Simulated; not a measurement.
# Si_O (0) in a 54-atom cell of CaO (Fm-3m)

Aim: the structure, spin and electronic states of Si_O in CaO (Fm-3m) with charge 0. The model is a cell of 54 host atoms with 1 O taken out and 1 Si put in.

Calculated with an electronic-structure code; plane-wave PAW DFT, r2SCAN; relaxation and single points of a defect supercell.

### Step 1. The structure

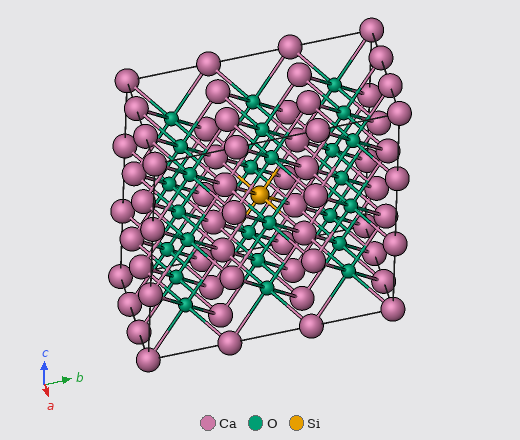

The starting structure, seen slightly off an axis (calcium pink, oxygen teal, silicon orange). Bonds to atoms that aren't drawn are left out. Some periodic images of atoms are drawn too.

The cell holds 54 atoms: 27 Ca, 26 O and 1 Si. Its edges and angles: a = 10.173 Å, b = 10.173 Å, c = 10.173 Å, α = 60.0°, β = 60.0°, γ = 60.0°. It derives from CaO (space group Fm-3m). Nearest the centre at fractional (0.500, 0.500, 0.500): Si28 at 0.00 Å, Ca51 at 2.40 Å, Ca47 at 2.40 Å, Ca35 at 2.40 Å, Ca45 at 2.40 Å, Ca29 at 2.40 Å, Ca33 at 2.40 Å, O22 at 3.39 Å.

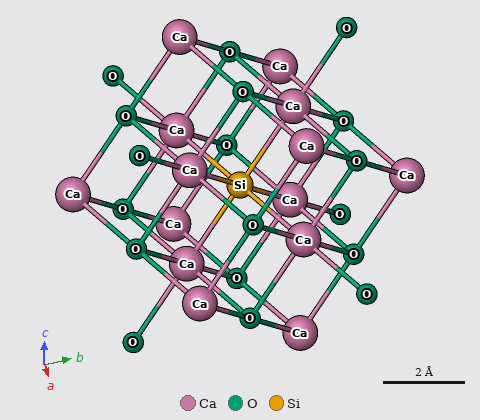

The atoms within 5 Å of the centre.

Structure file:

```xyz
54
Lattice="0.0000 7.1931 7.1931 7.1931 0.0000 7.1931 7.1931 7.1931 0.0000" Properties=species:S:1:pos:R:3 pbc="T T T"
Ca    0.0000    0.0000    0.0000
O     2.3977    2.3977    2.3977
Ca    2.3977    2.3977    0.0000
O     4.7954    4.7954    2.3977
Ca    4.7954    4.7954    0.0000
O     7.1931    7.1931    2.3977
Ca    2.3977    0.0000    2.3977
O     4.7954    2.3977    4.7954
Ca    4.7954    2.3977    2.3977
O     7.1931    4.7954    4.7954
Ca    7.1931    4.7954    2.3977
O     9.5908    7.1931    4.7954
Ca    4.7954    0.0000    4.7954
O     7.1931    2.3977    7.1931
Ca    7.1931    2.3977    4.7954
O     9.5908    4.7954    7.1931
Ca    9.5908    4.7954    4.7954
O    11.9885    7.1931    7.1931
Ca    0.0000    2.3977    2.3977
O     2.3977    4.7954    4.7954
Ca    2.3977    4.7954    2.3977
O     4.7954    7.1931    4.7954
Ca    4.7954    7.1931    2.3977
O     7.1931    9.5908    4.7954
Ca    2.3977    2.3977    4.7954
O     4.7954    4.7954    7.1931
Ca    4.7954    4.7954    4.7954
Si    7.1931    7.1931    7.1931
Ca    7.1931    7.1931    4.7954
O     9.5908    9.5908    7.1931
Ca    4.7954    2.3977    7.1931
O     7.1931    4.7954    9.5908
Ca    7.1931    4.7954    7.1931
O     9.5908    7.1931    9.5908
Ca    9.5908    7.1931    7.1931
O    11.9885    9.5908    9.5908
Ca    0.0000    4.7954    4.7954
O     2.3977    7.1931    7.1931
Ca    2.3977    7.1931    4.7954
O     4.7954    9.5908    7.1931
Ca    4.7954    9.5908    4.7954
O     7.1931   11.9885    7.1931
Ca    2.3977    4.7954    7.1931
O     4.7954    7.1931    9.5908
Ca    4.7954    7.1931    7.1931
O     7.1931    9.5908    9.5908
Ca    7.1931    9.5908    7.1931
O     9.5908   11.9885    9.5908
Ca    4.7954    4.7954    9.5908
O     7.1931    7.1931   11.9885
Ca    7.1931    7.1931    9.5908
O     9.5908    9.5908   11.9885
Ca    9.5908    9.5908    9.5908
O    11.9885   11.9885   11.9885
```

The host's dielectric constants go in as inputs: 3.85 for the electrons alone, 16.67 with the ions, computed on the host (DFPT, PBEsol, on the r2SCAN cell), and a cell off the functional's own equilibrium shifts the ionic part.

The cell's shortest repeat is 10.2 Å.

### Step 2. Relaxation, r2SCAN

Each atom starts 0.05 Å or so off its site in a random direction: a symmetric start keeps its symmetry, and would miss off-centre moves and Jahn–Teller distortions. Forces are taken at one point at (¼, ¼, ¼).

A first try with fixed occupations did not converge (80 cycles in all, 66 s). This run has a Fermi–Dirac width of 0.01 eV.

The input, q0.relax_smeared/input.yaml:

```yaml
crystal:
  lattice:
    - [0.0, 2.39769239, 2.39769239]
    - [2.39769239, 0.0, 2.39769239]
    - [2.39769239, 2.39769239, 0.0]
  atoms:
    - { symbol: Ca, position: [0.0, 0.0, 0.0] }
    - { symbol: O, position: [0.5, 0.5, 0.5] }
  supercell: [3, 3, 3]
  defects: [{ substitution: { at: 27, symbol: Si } }]
basis:
  ecutwfc: 500
  xc_grid: 2
hamiltonian:
  xc: r2scan
  pseudopotentials: { kind: paw, paw: { folder: soft_1 } }
kpoints:
  mp_grid: { grid: [1, 1, 1], shift: [0.25, 0.25, 0.25] }
scf:
  occupations: { method: fermi_dirac, width: 0.01 }
  max_iter: 80
output:
  forces: true
  charged_corrections: { epsilon: 3.85, static_epsilon: 16.67 }
relax:
  f_tol: 0.02
  max_steps: 80
  random_displacement: { amplitude: 0.05, seed: 2115 }
checkpoint:
  write: "../q0.relax_smeared.run"
  compress: false
  write_wavefunctions: true
  write_every: 100000
```

The run is started by

```sh
dft run input.yaml --threads 4 --pin off --max-ram 15073MiB --backend cpu --events-out ev --progress --plain --runs-dir out
```

Numbers of over 12 decimals in the logs are rounded to 6 here.

The program printed:

```text
[... repeated set-up lines and file paths are left out, and long positions are rounded to six places ...]
Engine: dft, aarch64-unknown-linux-gnu
Pseudopotentials: kind: paw
Pseudopotential: Ca, paw, valence charge 10, recommended cutoff 500 eV (meta_gga), soft_1/Ca.paw
Pseudopotential: O, paw, valence charge 6, recommended cutoff 500 eV (meta_gga), soft_1/O.paw
Pseudopotential: Si, paw, valence charge 4, recommended cutoff 500 eV (meta_gga), soft_1/Si.paw
Functional definition: r2SCAN
  parameter k0 = 0.174
  parameter k1 = 0.065
  parameter a1 = 4.9479
  exchange = r2scan_x(k0 = k0, k1 = k1, a1 = a1)
  correlation = r2scan_c
Crystal: 54 atoms, lattice volume = 744.345 Å³
Basis set: ecut = 500 eV, 18883 PW (Γ), exchange–correlation on 150×150×150 points (8 copies of the dense FFT grid, shifted against one another)
Bands: 269, of which v1, the nominal top of the filled ones, is band 215 counted from 1 (214 counted from 0)
Symmetry: 1 space group operations
k-points: 1
Non-local potential: Ca, projectors of the file, l = 0: 3, l = 1: 2, l = 2: 2
Non-local potential: O, projectors of the file, l = 0: 2, l = 1: 2, l = 2: 1
Non-local potential: Si, projectors of the file, l = 0: 2, l = 1: 2, l = 2: 1
PAW form: soft (Blöchl's): semilocal exchange-correlation on the pseudo side does not see the compensation charge
PAW frozen core: Ca, regenerated for the run's functional (the file was generated under x = pbe(κ = 0.804, μ = 0.219515), c = pbe(β = 0.066725))
PAW frozen core: O, regenerated for the run's functional (the file was generated under x = pbe(κ = 0.804, μ = 0.219515), c = pbe(β = 0.066725))
PAW frozen core: Si, regenerated for the run's functional (the file was generated under x = pbe(κ = 0.804, μ = 0.219515), c = pbe(β = 0.066725))
PAW one-centre angular grid: Ca, 302 points (default); XC on 160 Gauss nodes
PAW one-centre angular grid: O, 302 points (default); XC on 160 Gauss nodes
PAW one-centre angular grid: Si, 302 points (default); XC on 160 Gauss nodes
Initial density: superposition of atomic densities (chi_scale 0.1, normalization cell, long waves kept (reshape's long-wave potential 0.37 eV rms))
Initial wavefunctions: pseudopotential atomic-orbital guess
Functional: x = r2scan, c = r2scan; τ floored in thin density (d = 2e-4 eV/Å³)
SCF iter   1: F=—  HF=-64712.016116 eV  |F-HF|=—  |Δ(HF+E_count)|=         —  Δρ=1.03e-1  dr2=1.13e2  dr2_τ=1.71e0  ethr=3.10e-3  ⟨swp⟩=8.0  Hψ=1233  notcnv=0  defer=42
preconditioner: auto → Kerker (q_TF=auto, 2.490 Å⁻¹)  [metal: Δε(μ)=0.018 eV  Ē_g=17.403 eV  σ=0.010 eV  W_gap=0.42  n_scr=180 (ndim 8)  ℏωp=26.4 eV  f_vac=0.000  D(μ)=82.62/eV (n_scr^D=1138)]
SCF iter   2: F=—  HF=-64698.675921 eV  |F-HF|=—  |Δ(HF+E_count)|=    1.33e1  Δρ=3.75e-2  dr2=2.39e1  dr2_τ=1.77e0  ethr=3.10e-3  ⟨swp⟩=3.0  Hψ=507  notcnv=0  defer=47
SCF iter   3: F=—  HF=-64696.864774 eV  |F-HF|=—  |Δ(HF+E_count)|=    1.81e0  Δρ=2.16e-2  dr2=3.86e0  dr2_τ=2.89e-1  ethr=3.10e-3  ⟨swp⟩=3.0  Hψ=409  notcnv=0  defer=47
SCF iter   4: F=—  HF=-64697.724121 eV  |F-HF|=—  |Δ(HF+E_count)|=   8.59e-1  Δρ=1.66e-2  dr2=2.36e0  dr2_τ=1.26e-1  ethr=8.97e-4  ⟨swp⟩=2.0  Hψ=400  notcnv=0  defer=47
SCF iter   5: F=—  HF=-64697.802655 eV  |F-HF|=—  |Δ(HF+E_count)|=   7.85e-2  Δρ=1.44e-2  dr2=1.98e0  dr2_τ=3.02e-2  ethr=5.49e-4  ⟨swp⟩=2.0  Hψ=398  notcnv=0  defer=47
SCF iter   6: F=—  HF=-64697.765748 eV  |F-HF|=—  |Δ(HF+E_count)|=   3.69e-2  Δρ=7.77e-3  dr2=5.54e-1  dr2_τ=1.90e-2  ethr=4.59e-4  ⟨swp⟩=2.0  Hψ=310  notcnv=0  defer=47
SCF iter   7: F=—  HF=-64697.759199 eV  |F-HF|=—  |Δ(HF+E_count)|=   6.55e-3  Δρ=7.78e-3  dr2=5.97e-1  dr2_τ=4.93e-3  ethr=1.29e-4  ⟨swp⟩=3.0  Hψ=311  notcnv=0  defer=47
SCF iter   8: F=—  HF=-64697.745659 eV  |F-HF|=—  |Δ(HF+E_count)|=   1.35e-2  Δρ=5.53e-3  dr2=3.01e-1  dr2_τ=2.29e-3  ethr=1.29e-4  ⟨swp⟩=2.0  Hψ=223  notcnv=0  defer=47
SCF iter   9: F=—  HF=-64697.739266 eV  |F-HF|=—  |Δ(HF+E_count)|=   6.39e-3  Δρ=4.04e-3  dr2=1.54e-1  dr2_τ=1.98e-3  ethr=7.00e-5  ⟨swp⟩=2.0  Hψ=225  notcnv=0  defer=47
SCF iter  10: F=—  HF=-64697.748805 eV  |F-HF|=—  |Δ(HF+E_count)|=   9.54e-3  Δρ=6.46e-3  dr2=4.15e-1  dr2_τ=2.94e-3  ethr=3.58e-5  ⟨swp⟩=2.0  Hψ=398  notcnv=0  defer=47  recentre
SCF iter  11: F=—  HF=-64697.735595 eV  |F-HF|=—  |Δ(HF+E_count)|=   1.32e-2  Δρ=9.86e-4  dr2=8.64e-3  dr2_τ=5.19e-4  ethr=3.58e-5  ⟨swp⟩=2.0  Hψ=231  notcnv=0  defer=47
SCF iter  12: F=—  HF=-64697.738433 eV  |F-HF|=—  |Δ(HF+E_count)|=   2.84e-3  Δρ=1.62e-3  dr2=2.59e-2  dr2_τ=1.70e-4  ethr=2.01e-6  ⟨swp⟩=2.0  Hψ=304  notcnv=0  defer=47
SCF iter  13: F=—  HF=-64697.737930 eV  |F-HF|=—  |Δ(HF+E_count)|=   5.03e-4  Δρ=3.11e-4  dr2=7.68e-4  dr2_τ=6.04e-5  ethr=2.01e-6  ⟨swp⟩=2.0  Hψ=307  notcnv=0  defer=47
SCF iter  14: F=—  HF=-64697.738100 eV  |F-HF|=—  |Δ(HF+E_count)|=   1.69e-4  Δρ=1.74e-4  dr2=2.36e-4  dr2_τ=1.06e-5  ethr=1.79e-7  ⟨swp⟩=2.0  Hψ=304  notcnv=0  defer=47
SCF iter  15: F=—  HF=-64697.738134 eV  |F-HF|=—  |Δ(HF+E_count)|=   3.42e-5  Δρ=1.22e-4  dr2=1.19e-4  dr2_τ=5.14e-6  ethr=5.50e-8  ⟨swp⟩=2.0  Hψ=225  notcnv=0  defer=47
SCF iter  16: F=—  HF=-64697.738152 eV  |F-HF|=—  |Δ(HF+E_count)|=   1.83e-5  Δρ=5.80e-5  dr2=2.76e-5  dr2_τ=7.22e-7  ethr=2.78e-8  ⟨swp⟩=1.0  Hψ=222  notcnv=0  defer=47
SCF iter  17: F=—  HF=-64697.738157 eV  |F-HF|=—  |Δ(HF+E_count)|=   4.71e-6  Δρ=4.47e-5  dr2=2.00e-5  dr2_τ=1.33e-7  ethr=2.33e-9  ⟨swp⟩=3.0  Hψ=696  notcnv=0
SCF iter  18: F=-64697.738154 eV  HF=-64697.738157 eV  |F-HF|=3.28e-6  |Δ(HF+E_count)|=   2.35e-7  Δρ=2.65e-5  dr2=7.02e-6  dr2_τ=7.40e-8  ethr=2.33e-9  ⟨swp⟩=2.0  Hψ=577  notcnv=0
SCF 1 converged in 18 iterations: F = -64697.738154 eV  dr2 = 7.02e-6
  greatest PAW one-centre occupation: 0.995 electrons in one spin orbital (limit 2), on the Ca atom at site 46 (counted from 0), in its partial waves of l = 0
relax step   1: F+E_penalty+E_count = -64697.73815373 eV  Δ(F+E_penalty+E_count) = +0.000e0 eV  max|allowed force component| = 5.128e0 eV/Å  Δτ_max = 0.0000 Å  (18 SCF iters, dr2 threshold 1.00e-5 eV, accepted)
[... the SCF cycles and remarks between the steps are left out from here to the last step ...]
relax step   2: F+E_penalty+E_count = -64700.68956840 eV  Δ(F+E_penalty+E_count) = -2.951e0 eV  max|allowed force component| = 9.070e-1 eV/Å  Δτ_max = 0.1949 Å  (14 SCF iters, dr2 threshold 1.00e-4 eV, accepted)
relax step   3: F+E_penalty+E_count = -64701.09461963 eV  Δ(F+E_penalty+E_count) = -4.051e-1 eV  max|allowed force component| = 2.246e-1 eV/Å  Δτ_max = 0.0969 Å  (15 SCF iters, dr2 threshold 5.14e-5 eV, accepted)
relax step   4: F+E_penalty+E_count = -64701.12494789 eV  Δ(F+E_penalty+E_count) = -3.033e-2 eV  max|allowed force component| = 4.316e-2 eV/Å  Δτ_max = 0.0313 Å  (17 SCF iters, dr2 threshold 3.15e-6 eV, accepted)
relax step   5: F+E_penalty+E_count = -64701.12673662 eV  Δ(F+E_penalty+E_count) = -1.789e-3 eV  max|allowed force component| = 3.486e-2 eV/Å  Δτ_max = 0.0105 Å  (14 SCF iters, accepted)
SCF iter   1: F=—  HF=-64701.124538 eV  |F-HF|=—  |Δ(HF+E_count)|=         —  Δρ=7.48e-4  dr2=6.10e-3  dr2_τ=4.26e-3  ethr=1.64e-4  ⟨swp⟩=5.0  Hψ=533  notcnv=0  defer=20
SCF iter   2: F=—  HF=-64701.128083 eV  |F-HF|=—  |Δ(HF+E_count)|=   3.55e-3  Δρ=2.66e-3  dr2=7.87e-2  dr2_τ=3.98e-4  ethr=1.42e-6  ⟨swp⟩=2.0  Hψ=398  notcnv=0  defer=47
SCF iter   3: F=—  HF=-64701.125724 eV  |F-HF|=—  |Δ(HF+E_count)|=   2.36e-3  Δρ=3.34e-4  dr2=1.20e-3  dr2_τ=1.44e-5  ethr=1.42e-6  ⟨swp⟩=2.0  Hψ=304  notcnv=0  defer=47
SCF iter   4: F=—  HF=-64701.125718 eV  |F-HF|=—  |Δ(HF+E_count)|=   6.03e-6  Δρ=3.16e-4  dr2=1.06e-3  dr2_τ=1.15e-5  ethr=2.79e-7  ⟨swp⟩=2.0  Hψ=303  notcnv=0  defer=47
SCF iter   5: F=—  HF=-64701.125676 eV  |F-HF|=—  |Δ(HF+E_count)|=   4.26e-5  Δρ=1.37e-4  dr2=1.95e-4  dr2_τ=2.42e-6  ethr=2.46e-7  ⟨swp⟩=1.0  Hψ=222  notcnv=0  defer=47
SCF iter   6: F=—  HF=-64701.125669 eV  |F-HF|=—  |Δ(HF+E_count)|=   6.55e-6  Δρ=1.19e-4  dr2=1.61e-4  dr2_τ=1.84e-6  ethr=4.54e-8  ⟨swp⟩=1.0  Hψ=222  notcnv=0  defer=47
SCF iter   7: F=—  HF=-64701.125651 eV  |F-HF|=—  |Δ(HF+E_count)|=   1.80e-5  Δρ=3.66e-5  dr2=1.35e-5  dr2_τ=2.54e-7  ethr=3.75e-8  ⟨swp⟩=1.0  Hψ=222  notcnv=0  defer=47
SCF iter   8: F=—  HF=-64701.127138 eV  |F-HF|=—  |Δ(HF+E_count)|=   1.49e-3  Δρ=2.47e-5  dr2=5.74e-6  dr2_τ=1.52e-7  ethr=3.14e-9  ⟨swp⟩=1.0  Hψ=222  notcnv=0  defer=47
SCF iter   9: F=—  HF=-64701.127138 eV  |F-HF|=—  |Δ(HF+E_count)|=   2.06e-7  Δρ=1.17e-5  dr2=1.23e-6  dr2_τ=1.72e-8  ethr=1.34e-9  ⟨swp⟩=1.0  Hψ=222  notcnv=0  defer=47
SCF iter  10: F=—  HF=-64701.127138 eV  |F-HF|=—  |Δ(HF+E_count)|=   3.35e-8  Δρ=1.00e-5  dr2=1.06e-6  dr2_τ=1.15e-8  ethr=2.86e-10  ⟨swp⟩=2.0  Hψ=304  notcnv=0  defer=47
SCF iter  11: F=—  HF=-64701.127138 eV  |F-HF|=—  |Δ(HF+E_count)|=   2.71e-8  Δρ=4.33e-6  dr2=1.72e-7  dr2_τ=5.21e-9  ethr=2.46e-10  ⟨swp⟩=1.0  Hψ=222  notcnv=0  defer=47
SCF iter  12: F=-64701.127138 eV  HF=-64701.127138 eV  |F-HF|=2.33e-10  |Δ(HF+E_count)|=   3.65e-9  Δρ=1.29e-6  dr2=1.13e-8  dr2_τ=8.05e-10  ethr=2.33e-11  ⟨swp⟩=3.0  Hψ=571  notcnv=0
SCF 6 converged in 12 iterations: F = -64701.127138 eV  dr2 = 1.13e-8
relax step   6: F+E_penalty+E_count = -64701.12713799 eV  Δ(F+E_penalty+E_count) = -4.014e-4 eV  max|allowed force component| = 1.156e-2 eV/Å  Δτ_max = 0.0026 Å  (12 SCF iters, accepted)
NSCF: frozen V_eff on 1 k-points
the band table was solved once a step of the walk had ended and its energy, with any forces and stress, was formed, with the checks that follow a solve (1116 applications of the Hamiltonian). They found nothing against the state; [...]
iter 1 solved again at ethr=2.67e-12 eV; its pass at ethr=3.10e-3 eV (dr2=1.15e-8 eV) is discarded
SCF iter   1: F=—  HF=-64701.127138 eV  |F-HF|=—  |Δ(HF+E_count)|=         —  Δρ=1.29e-6  dr2=1.13e-8  dr2_τ=8.06e-10  ethr=2.67e-12  ⟨swp⟩=3.0  Hψ=968  notcnv=0
SCF iter   2: F=-64701.127138 eV  HF=-64701.127138 eV  |F-HF|=3.32e-8  |Δ(HF+E_count)|=   3.73e-9  Δρ=2.69e-6  dr2=7.31e-8  dr2_τ=7.43e-10  ethr=2.63e-12  ⟨swp⟩=3.0  Hψ=569  notcnv=0
SCF 7 converged in 2 iterations: F = -64701.127138 eV  dr2 = 7.31e-8
NSCF: frozen V_eff on 1 k-points
the band table was solved once a step of the walk had ended and its energy, with any forces and stress, was formed, with the checks that follow a solve (879 applications of the Hamiltonian). They found nothing against the state; [...]
SCF converged after 2 iterations
Free energy (F): -64701.127138 eV
Harris-Foulkes:  -64701.127138 eV  (|F-HF|=3.32e-8)
Internal energy: -64701.090519 eV  (E = F + TS)
E sigma→0 (E₀):  -64701.108828 eV
Entropy (-TS):   -0.036619 eV (-0.678 meV/atom)
Fermi energy:    9.744182 eV
--- Per-component energies (eV) ---
  E_band       = -2964.598598
  E_kinetic    = 11416.575494
  E_local      = -24055.433893  (includes V_loc(G=0)·N_el)
  E_nonlocal   = 3792.068162
  E_hartree    = 8058.273391
  E_xc         = -5390.902102
  E_vxc        = -7649.949263  (∫ρ·V_xc dr)
  E_paw        = -28322.798453  (= ΣΔE_a)
  E_vpaw       = -3051.849000  (= ΣTr[D̂ρ^β])
  E_aug_tail   = 0.007016  (compensation charges beyond the density's cutoff)
  E_vtau       = 467.436055  (kinetic-family band-sum trace: ∫τ·v_τ [+ j·A + Jᵃ·Aᵃ] dr)
  E_ewald      = -30192.015263
  E_core_change = -6.864872  (= ΣΔE_core)
  E_smearing   = -0.036619  (= −TS)
  E_closure    = -0.000000  (closes the sum)
  Σ components = -64701.127138   (vs F -64701.127138, Δ=0.00e0)
--- Forces (eV/Å), atoms counted from 1 ---
  atom   1  Ca    -0.00074572     0.00080427     0.00089251
  atom   2  O      0.00126590     0.00030101     0.00027338
  [... 9 atoms left out ...]
  atom  12  O      0.00388254    -0.00105913    -0.00392856
  [... 15 atoms left out ...]
  atom  28  Si    -0.00194922    -0.00465887    -0.00138165
  atom  29  Ca    -0.00169680    -0.00021322    -0.00640314
  atom  30  O     -0.00020458    -0.00184891     0.00057558
  [... 1 atom left out ...]
  atom  32  O      0.00011333    -0.00217892     0.00378131
  atom  33  Ca     0.00258415    -0.00339919    -0.00259386
  [... 1 atom left out ...]
  atom  35  Ca     0.00920354     0.00131671     0.00359449
  [... 9 atoms left out ...]
  atom  45  Ca    -0.00450278    -0.00134550    -0.00164791
  [... 1 atom left out ...]
  atom  47  Ca     0.00173448     0.00479730     0.00290167
  [... 3 atoms left out ...]
  atom  51  Ca     0.00872540     0.00427730     0.00830989
  [... 3 atoms left out ...]
  max |Σ_I F_I| component: 2.37e-2 eV/Å
--- Band table (eV) ---
  k-point 0: bands = ["-31.4398", "-31.4005", "-31.3829", "-31.3825", [... 261 left out ...] "15.9305", "15.9312", "15.9501", "15.9503"]
--- Relaxed structure (6 steps of the walk, 6 accepted, 0 SCFs on fresh bases) ---
  F+E_penalty+E_count = -64701.12713799 eV   max|allowed force component| = 1.156e-2 eV/Å
  atoms:
    - { symbol: Ca, position: [-0.000245, 0.000349, -2.0335396683012306e-5] }
    - { symbol: O, position: [0.166077, 0.166785, 0.166336] }
    [... 9 atoms left out ...]
    - { symbol: O, position: [0.162043, 0.500381, 0.837681] }
    [... 15 atoms left out ...]
    - { symbol: Si, position: [0.499796, 0.500322, 0.500053] }
    - { symbol: Ca, position: [0.317875, 0.318549, 0.680613] }
    - { symbol: O, position: [0.499709, 0.500249, 0.839570] }
    [... 1 atom left out ...]
    - { symbol: O, position: [0.499716, 0.838142, 0.162199] }
    - { symbol: Ca, position: [0.317970, 0.681065, 0.317996] }
    [... 1 atom left out ...]
    - { symbol: Ca, position: [0.319036, 0.682223, 0.681805] }
    [... 9 atoms left out ...]
    - { symbol: Ca, position: [0.680383, 0.318601, 0.318037] }
    [... 1 atom left out ...]
    - { symbol: Ca, position: [0.681642, 0.319619, 0.681895] }
    [... 3 atoms left out ...]
    - { symbol: Ca, position: [0.681607, 0.682196, 0.319139] }
    [... 3 atoms left out ...]
```

The job ended after 2 min (4 threads of Arm Neoverse V2, shared host; peak memory 1.9 GiB; 7.8 min of CPU time).

Step by step:

| step | energy less that of the first step (eV) | largest force component (eV/Å) |
| --- | --- | --- |
| 1 | 0.0000 | 5.1284 |
| 2 | -2.9514 | 0.9070 |
| 3 | -3.3565 | 0.2246 |
| 4 | -3.3868 | 0.0432 |
| 5 | -3.3886 | 0.0349 |
| 6 | -3.3890 | 0.0116 |

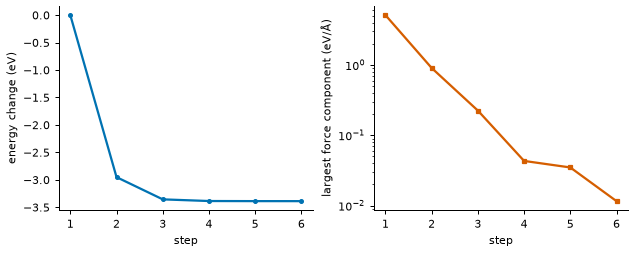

Energy and largest force along the relaxation.

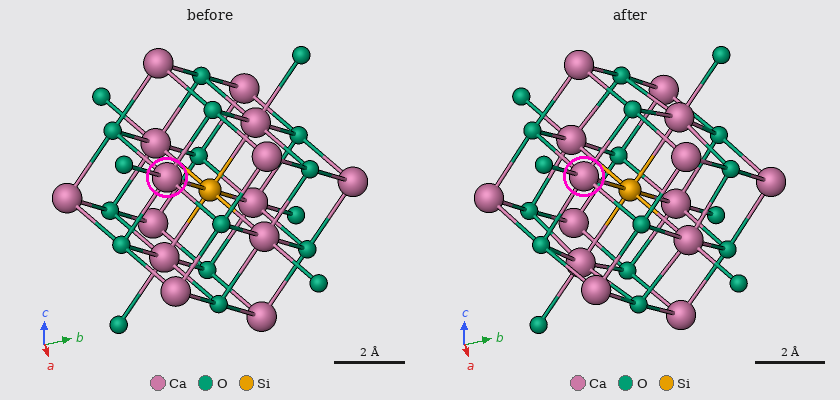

Before and after: the atoms that start within 5 Å of the centre. Ca47, which moves most, is ringed if it is among them.

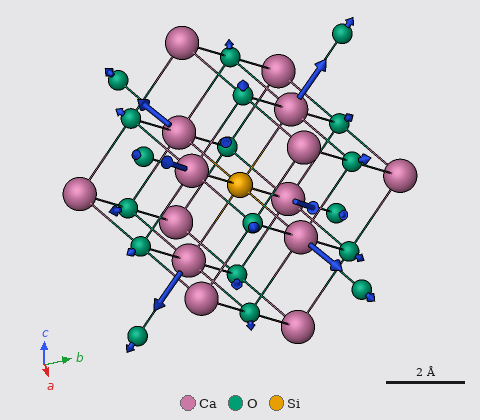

Displacements in the relaxation from the typed sites near the centre, exaggerated, the mean shift taken out; the longest in the cell stands for 0.22 Å.

The atoms that moved most (Å, from the sites as typed, ahead of the random displacement, the mean shift of all atoms taken out):

| atom | dx | dy | dz | length |
| --- | --- | --- | --- | --- |
| Ca47 | 0.008 | 0.219 | 0.008 | 0.220 |
| Ca33 | -0.009 | -0.219 | -0.008 | 0.219 |
| Ca45 | -0.218 | -0.009 | -0.008 | 0.219 |
| Ca29 | -0.009 | -0.009 | -0.218 | 0.219 |
| Ca35 | 0.218 | 0.008 | 0.008 | 0.219 |
| Ca51 | 0.007 | 0.008 | 0.218 | 0.218 |
| O30 | 0.044 | 0.045 | -0.001 | 0.063 |
| O46 | -0.001 | 0.045 | 0.044 | 0.063 |

The largest force component ends at 0.0116 eV/Å, within the tolerance of 0.02 eV/Å. The energy fell by 3.39 eV, counted from the randomly displaced start.

Neighbours of Si28 at the end:

| atom | distance (Å) |
| --- | --- |
| Ca35 | 2.616 |
| Ca51 | 2.616 |
| Ca47 | 2.616 |
| Ca29 | 2.616 |
| Ca45 | 2.616 |
| Ca33 | 2.617 |
| O12 | 3.435 |
| O44 | 3.436 |
| O24 | 3.436 |
| O40 | 3.436 |
| O32 | 3.437 |
| O16 | 3.437 |
| O46 | 3.453 |
| O30 | 3.453 |
| O34 | 3.453 |
| O22 | 3.453 |

(Part 1 of 2 ends here.)

[Logs are printed without paths, hosts, clocks, repeated set-up lines and the standing remarks that a program may print on its own settings, such as how far it seeks lower states.]

[Hosts, paths, dates, database ids (printed as entryN), source tags and the programs' standing remarks are cut or masked in the printed files.]

[A defect's name tells the site on which it was built; relaxed atoms can leave that site.]

[For some hosts the program warned that the k-mesh of the response run may be too coarse for force constants and the static dielectric constant; such warnings are not shown here.]
